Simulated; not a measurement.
# BaIr₂P₂: vibrational heat capacity

BaIr₂P₂, tetragonal, space group I4/mmm (No. 139); a = 3.913 Å and c = 12.415 Å. The phonons behind the curve were computed with LDA by linear response on a 4 × 4 × 4 mesh of wavevectors, at the computed lattice constants.

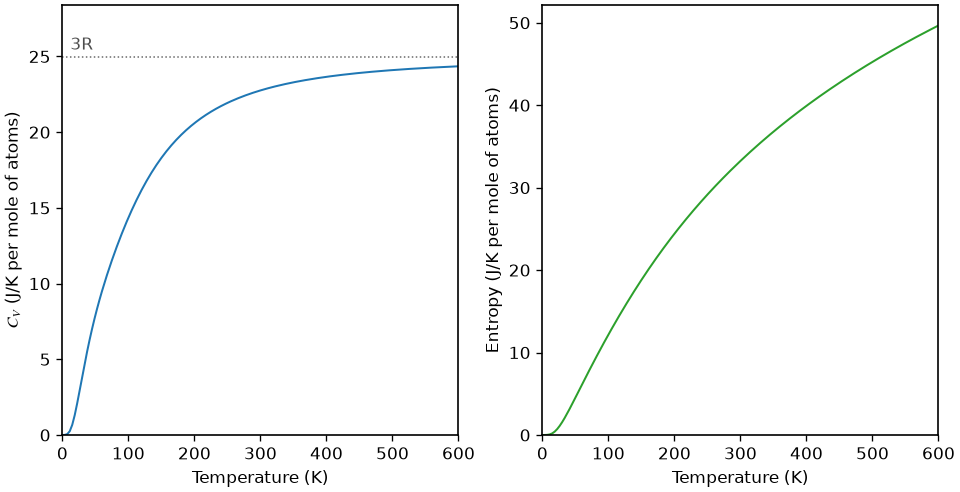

At 300 K the heat capacity is 22.8 J/K per mole of atoms, 91 % of the classical 3R = 24.9. It passes half of the classical value at 83 K. The highest phonon frequency is 433 cm⁻¹, which corresponds to 624 K: far below that temperature the stiffest modes are hardly excited. The vibrational entropy at 300 K is 33.2 J/K per mole of atoms. All of this is harmonic, at constant volume.

Measured cost: 24 s on 1 × NVIDIA GB200 with 16 threads of Arm Neoverse V2, shared host (DFPT phonons, LDA, BaP2Ir2, 5 atoms, k-mesh 12×12×12, cutoff 420 eV, q-mesh 4×4×4).
